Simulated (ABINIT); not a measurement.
# Quasiparticle gap of WO3 (P6/mmm) in ABINIT, part 3 of 3

Wanted: ground state, empty states, screening and self-energy for WO3 (P6/mmm).

ABINIT 10.8.3; PBEsol and many-body steps on it, plane waves. Known limits of the many-body steps: not at the basis limit; no spin-orbit coupling; coarse k mesh.

So far. Step 4 (Empty states on the mesh, 3×3×4 mesh, 456 bands): On this mesh the gap is 0.552 eV. Step 5 (Screening, 3×3×4 mesh, 302 bands, screening to 116.7 eV): Local fields lower ε∞ by 4 %. On a Γ-centred mesh this coarse the value itself is usually too large, while a short band sum pulls it down.

## 6. Self-energy, 3×3×4 mesh, 302 bands, screening to 116.7 eV

The self-energy is evaluated for the states that the input lists, and the levels follow from it, in one-shot runs by the linearised quasiparticle equation.

This step: G0W0 on PBEsol, plane waves, norm-conserving pseudopotentials.

Input file run.abi:

```
acell 3*1.0 Angstrom
rprim 
  7.297999999989 0.000000000003 0.000000000000
  -3.648999999997 6.320253396808 0.000000000000
  0.000000000000 0.000000000000 3.899000000000
ntypat 2
znucl 74 8
natom 12
typat 1 1 1 2 2 2 2 2 2 2 2 2
xred 
  0.500000000000 0.000000000000 0.000000000000
  0.500000000000 0.500000000000 0.000000000000
  0.000000000000 0.500000000000 0.000000000000
  0.500000000000 0.000000000000 0.500000000000
  0.500000000000 0.500000000000 0.500000000000
  0.000000000000 0.500000000000 0.500000000000
  0.212000000000 0.424000000000 0.000000000000
  0.788000000000 0.212000000000 0.000000000000
  0.576000000000 0.788000000000 0.000000000000
  0.788000000000 0.576000000000 0.000000000000
  0.212000000000 0.788000000000 0.000000000000
  0.424000000000 0.212000000000 0.000000000000
pp_dirpath "pseudos"
pseudos "W.upf, O.upf"
ecut 36
ngkpt 3 3 4
nshiftk 1
shiftk 0 0 0
kptopt 1
chksymbreak 0
istwfk *1
occopt 1
irdwfk 1
optdriver 4
nband 302
gwcalctyp 0
ecutsigx 36
symsigma 1
nkptgw 2
kptgw 
  0.0000000000 0.0000000000 0.5000000000
  0.0000000000 0.0000000000 0.0000000000
bdgw 
  47 50
  47 51
ecuteps 4.29
irdscr 1
ppmodel 1
indata_prefix "in"
outdata_prefix "out"
tmpdata_prefix "tmp"
```

On the command line:

```
OMP_NUM_THREADS=1 mpirun -n 4 abinit run.abi > log
```

Numbers of over 12 decimals in the logs are rounded to 6 here.

Output:

```text
.Version 10.8.3 of ABINIT. v10.8.2 released Aug 2026.

 Symmetries : space group P6/m m m (#191); Bravais hP (primitive hexag.)
[... echo of the input left out ...]
== DATASET  1 ==================================================================
-   mpi_nproc: 4, omp_nthreads: 1 (-1 if OMP is not activated)

--- !DatasetInfo
iteration_state: {dtset: 1, }
dimensions: {natom: 12, nkpt: 9, mband: 302, nsppol: 1, nspinor: 1, nspden: 1, mpw: 12560, }
cutoff_energies: {ecut:  36.0, pawecutdg:  -1.0, }
electrons: {nelect:   9.60000000E+01, charge:   0.00000000E+00, occopt:   1.00000000E+00, tsmear:   1.00000000E-02, }

 SIGMA: Calculation of the GW corrections

 Based on a program developped by R.W. Godby, V. Olevano, G. Onida, and L. Reining.
 Incorporated in ABINIT by V. Olevano, G.-M. Rignanese, and M. Torrent.
.Using double precision arithmetic ; gwpc =  8

[... cell and pseudopotentials left out ...]
--------------------------------------------------------------------------------

 ==== K-mesh for the wavefunctions ====
 Number of points in the irreducible wedge :     9
[... list of points left out ...]
 Together with 24 symmetry operations and time-reversal symmetry
 yields    36 points in the full Brillouin Zone.

 ==== Q-mesh for screening function ====
 Number of points in the irreducible wedge :     9
[... list of points left out ...]
 Together with 24 symmetry operations and time-reversal symmetry
 yields    36 points in the full Brillouin Zone.

 vcoul_init : cutoff-mode = AUXILIARY_FUNCTION
 q-points for optical limit:   1
     1)      0.000010    0.000020    0.000030
 setmesh: FFT mesh size selected  =    72x   72x   40
          total number of points  =       207360

 Number of electrons calculated from density =   96.0000; Expected =   96.0000
 average of density, n =  0.079101
 r_s =    1.4451
 omega_plasma =   27.1298 [eV]

 === KS Band Gaps ===
  >>>> For spin  1
   Minimum direct gap =   1.4304 [eV], located at k-point      :   0.0000  0.0000  0.0000
   Fundamental gap    =   0.5520 [eV], Top of valence bands at :   0.0000  0.0000  0.5000
                                       Bottom of conduction at :   0.0000  0.0000  0.0000
 SIGMA fundamental parameters:
 PLASMON POLE MODEL  1
 number of plane-waves for SigmaX                12469
 number of plane-waves for SigmaC and W            547
 number of plane-waves for wavefunctions         12469
 number of bands                                   302
 number of independent spin polarizations            1
 number of spinorial components                      1
 number of k-points in IBZ                           9
 number of q-points in IBZ                           9
 number of symmetry operations                      24
 number of k-points in BZ                           36
 number of q-points in BZ                           36
 number of frequencies for dSigma/dE                 9
 frequency step for dSigma/dE [eV]                0.25
 number of omega for Sigma on real axis              0
 max omega for Sigma on real axis  [eV]           0.00
 zcut for avoiding poles [eV]                     0.10

 EPSILON^-1 parameters (SCR file):
 dimension of the eps^-1 matrix on file            547
 dimension of the eps^-1 matrix used               547
 number of plane-waves for wavefunctions         12469
 number of bands                                   302
 number of q-points in IBZ                           9
 number of frequencies                               2
 number of real frequencies                          1
 number of imag frequencies                          1

 matrix elements of self-energy operator (all in [eV])

 Perturbative Calculation

--- !SelfEnergy_ee
iteration_state: {dtset: 1, }
kpoint     : [   0.000,    0.000,    0.500, ]
spin       : 1
KS_gap     :    2.428
QP_gap     :    3.436
Delta_QP_KS:    1.008
data: !SigmaeeData |
     Band     E0 <VxcDFT>   SigX SigC(E0)      Z dSigC/dE  Sig(E)    E-E0       E
       47   2.822 -20.231 -25.162   5.178   0.743  -0.345 -20.048   0.183   3.006
       48   2.822 -20.231 -25.162   5.178   0.743  -0.345 -20.048   0.183   3.006
       49   5.251 -18.524 -13.603  -3.406   0.787  -0.271 -17.332   1.192   6.442
       50   5.251 -18.524 -13.603  -3.406   0.787  -0.271 -17.332   1.192   6.442

--- !SelfEnergy_ee
iteration_state: {dtset: 1, }
kpoint     : [   0.000,    0.000,    0.000, ]
spin       : 1
KS_gap     :    1.430
QP_gap     :    2.345
Delta_QP_KS:    0.914
data: !SigmaeeData |
     Band     E0 <VxcDFT>   SigX SigC(E0)      Z dSigC/dE  Sig(E)    E-E0       E
       47   1.944 -19.687 -24.575   5.016   0.747  -0.339 -19.592   0.095   2.039
       48   1.944 -19.687 -24.575   5.016   0.747  -0.339 -19.592   0.095   2.039
       49   3.374 -16.402 -11.517  -3.630   0.804  -0.243 -15.393   1.009   4.383
       50   3.493 -16.538 -11.548  -3.709   0.804  -0.244 -15.508   1.030   4.524
       51   3.493 -16.538 -11.548  -3.709   0.804  -0.244 -15.508   1.030   4.524

== END DATASET(S) ==============================================================
================================================================================

 -outvars: echo values of variables after computation  --------
           etotal      0.0000000000E+00
            nband         302
             nkpt           9
          spgroup         191
 [... the other variables as echoed above ...]

 Calculation completed.
```

Run time: 95 s. Hardware: 4 MPI ranks of Arm Neoverse V1, shared host; peak memory 3.9 GiB; 6.3 min of CPU time.

This step gave:

* G0W0 gap on the points computed: 1.377 eV
* starting gap on the mesh: 0.5521 eV
* k of the valence top: 0, 0, 0.5
* k of the conduction bottom: 0, 0, 0
* Z at the valence top: 0.743
* Z at the conduction bottom: 0.804
* least direct G0W0 gap on the computed points: 2.344 eV

The gap on the mesh goes from 0.55 eV to 1.38 eV, a correction of +0.82 eV.

Limits: finite bands, cutoff and mesh; no spin-orbit coupling; coarse k mesh. v1 is the top filled band, c1 the lowest empty one. Levels before and after the correction, in eV, zero at the valence-band top of each column:

```csv
,conduction bottom,valence top
Kohn-Sham,0.55,0.00
G0W0,1.38,0.00
```

```csv
,level,energy (eV)
Kohn-Sham,(0 0 0.5) v2-v1,0.000
Kohn-Sham,(0 0 0.5) c1-c2,2.428
Kohn-Sham,Γ v2-v1,-0.878
Kohn-Sham,Γ c1,0.552
Kohn-Sham,Γ c2-c3,0.671
G0W0,(0 0 0.5) v2-v1,0.000
G0W0,(0 0 0.5) c1-c2,3.436
G0W0,Γ v2-v1,-0.967
G0W0,Γ c1,1.377
G0W0,Γ c2-c3,1.518
```

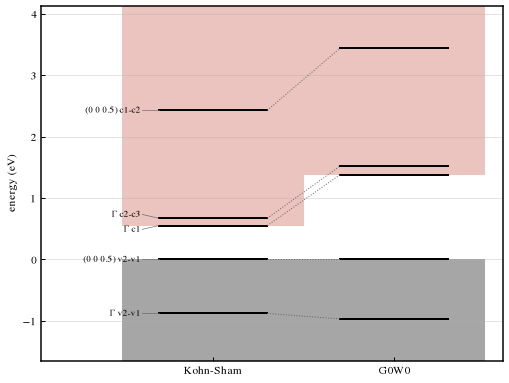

Levels before and after the correction. Shaded: valence and conduction bands.

## 7. Where the time went

Times are wall times on 4 MPI ranks of Arm Neoverse V1, shared host, good to a factor of about two.

```csv
step,time,share,memory (GiB)
ground state,3.2 min,5 %,0.58
bands along the symmetry lines,3.6 min,6 %,0.84
empty states on the mesh,29 min,48 %,1.3
screening,22 min,37 %,5.6
self-energy,95 s,3 %,3.9
```

## 8. Results

```yaml
pbesol_gap: 0.55 eV, indirect
g0w0_gap_on_the_mesh: 1.38 eV
gw_settings: 3×3×4 mesh, 302 bands, screening to 116.7 eV, Godby-Needs plasmon pole
known_limits: not at the basis limit; no spin-orbit coupling; coarse k mesh
```

In words: G0W0 moves the gap on the mesh from 0.55 eV to 1.38 eV (+0.82 eV), with Z of 0.74 and 0.80 at the edges. Local fields lower the RPA ε∞ on this mesh from 13.83 to 13.22; a Γ-centred mesh this coarse tends to raise both, most where the direct gap is narrow, while a short band sum lowers them. Only 2 of the mesh's irreducible points were corrected, so a valley elsewhere could overtake. Bands and cutoff are finite, so the gap is not at the basis limit. The miss can reach some tenths of an eV and take either sign; the mesh is an error of its own. In the G0W0 run levels were corrected at 2 k points alone, so a gap called «on the mesh» is the least over those, and an edge elsewhere would be missed. The 3×3×4 mesh is coarse for this cell, which bears on the long-range parts of exchange and screening. The many-body steps are scalar-relativistic: spin-orbit coupling is not in them.

[Paths, hosts, dates, memory and timing lines, banners, echoed tables and standing remarks are left out of the program output.]

[Logs are printed without paths, hosts, clocks, repeated set-up lines and the standing remarks that a program may print on its own settings, such as how far it seeks lower states.]

[Runs of the session that timed out or met a known fault of the program may be left out.]

[Hosts, paths, dates, database ids (printed as entryN), source tags and the programs' standing remarks are cut or masked in the printed files.]

[G0W0 gaps are taken among the corrected bands and points alone; a level outside them can change the order at an edge.]

[Where the unnamed code stands beside ABINIT at settings called matched, ABINIT's density can come from a denser mesh and the files from another edition; pairs whose starting gaps differed by over 0.03 eV were left out, so agreement reads better than it is.]
